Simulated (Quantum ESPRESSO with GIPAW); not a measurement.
# Why F(2) and F(3) differ in the NMR of K₂ZrF₆

K₂ZrF₆ (space group Cmcm, No. 63). The magnetic shielding tensors come from a GIPAW calculation (PBEsol, Quantum ESPRESSO), after the atoms had been relaxed in the given cell. The method adds up four parts: the currents of the core electrons, of the valence electrons as smooth waves, and two corrections for what these waves miss close to the nucleus, one diamagnetic and one paramagnetic.

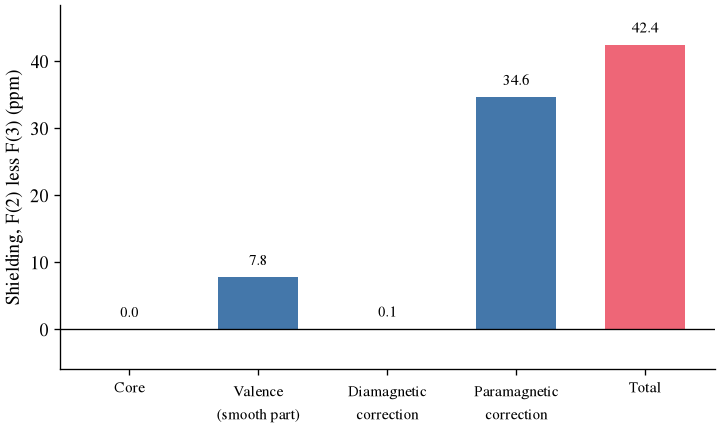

```
site                            neighbours   core  valence  diamagnetic corr. paramagnetic corr. shielding (ppm)
F(3)   one Zr and four K at 2.04 to 2.92 Å  305.8     51.8               43.1              −308.8             92.0
F(1)   one Zr and four K at 2.10 to 2.72 Å  305.8     58.2               43.1              −279.6            127.6
F(2)  two Zr and three K at 2.13 to 3.37 Å  305.8     59.6               43.1              −274.1            134.4
```

F(2) is shielded by 42.4 ppm more than F(3). Most of this, 34.6 ppm, comes from the paramagnetic correction. The core, though it shields strongly, is taken from the free atom and drops out of the difference. Paramagnetic currents need empty states that the field can mix in, so they answer to bonding far more than diamagnetic ones do.

Wall times in the study that this comes from, which may hold more runs than are used here (PBEsol, K2ZrF6, 18 atoms, k-mesh 3×3×2, cutoff 55 Ry), all on 8 MPI ranks of Arm Neoverse V1, shared host:

| program | run | wall time |
| --- | --- | --- |
| Quantum ESPRESSO's pw.x | SCF | 58 s |
| Quantum ESPRESSO's gipaw.x | NMR shieldings | 12 min |

Each time is that of one step. Some steps read the files of earlier runs, which need not all be listed here.

[This study's Quantum ESPRESSO runs used a patched development version (8.0dev).]
